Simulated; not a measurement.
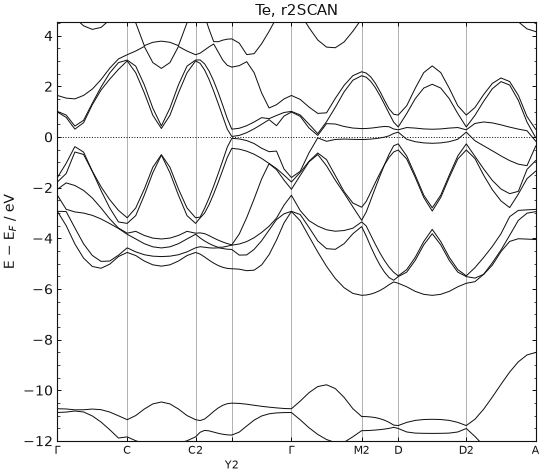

Band structure. Energies are counted from the Fermi level. The path runs straight from each named point to the next.

The input:

```
crystal:
  lattice:
    - [3.8202894285, -2.1482026, 0.0]
    - [3.8202894285, 2.1482026, 0.0]
    - [-0.0942908673, 0.0, 5.9760906531]
  atoms:
    - { symbol: Te, position: [0.69055339, 0.69055339, 0.66119051] }
    - { symbol: Te, position: [0.30944661, 0.30944661, 0.33880949] }
    - { symbol: Te, position: [0.0, 0.0, 0.0] }
kpoints:
  mp_grid: { grid: [10, 10, 6] }
  band_path:
    path:
      - [0.0, 0.0, 0.0]
      - [-0.3290689649, 0.3290689649, 0.0]
      - [-0.6709310351, -0.3290689649, 0.0]
      - [-0.5, -0.5, 0.0]
      - [0.0, 0.0, 0.0]
      - [-0.5, -0.5, 0.5]
      - [-0.6725256635, -0.3274743365, 0.5]
      - [-0.3274743365, 0.3274743365, 0.5]
      - [0.0, 0.0, 0.5]
    npoints: 8
scf:
  occupations: { method: fermi_dirac, width: 0.08 }
hamiltonian:
  xc: r2scan
  pseudopotentials: { kind: all_electron, datasets: crystal }
output:
  forces: true
  stress: true
  eigenvalues: true
  efg: { contact_densities: true }
```

**Is there a gap at the Fermi level?**

A metal: bands cross the Fermi level along this path.

**By band count a gap could open at this filling. What closes it?**

The last band that the electron count would fill rises to 0.19 eV above the Fermi level at D, leaving holes there, and the next band dips to 0.16 eV below it at A, holding electrons: an overlap of 0.36 eV, small enough to call it a semimetal.

Timing: the run behind this (3 atoms in its input) took 88 s of wall time on one thread (processor not recorded). The program was a development build.
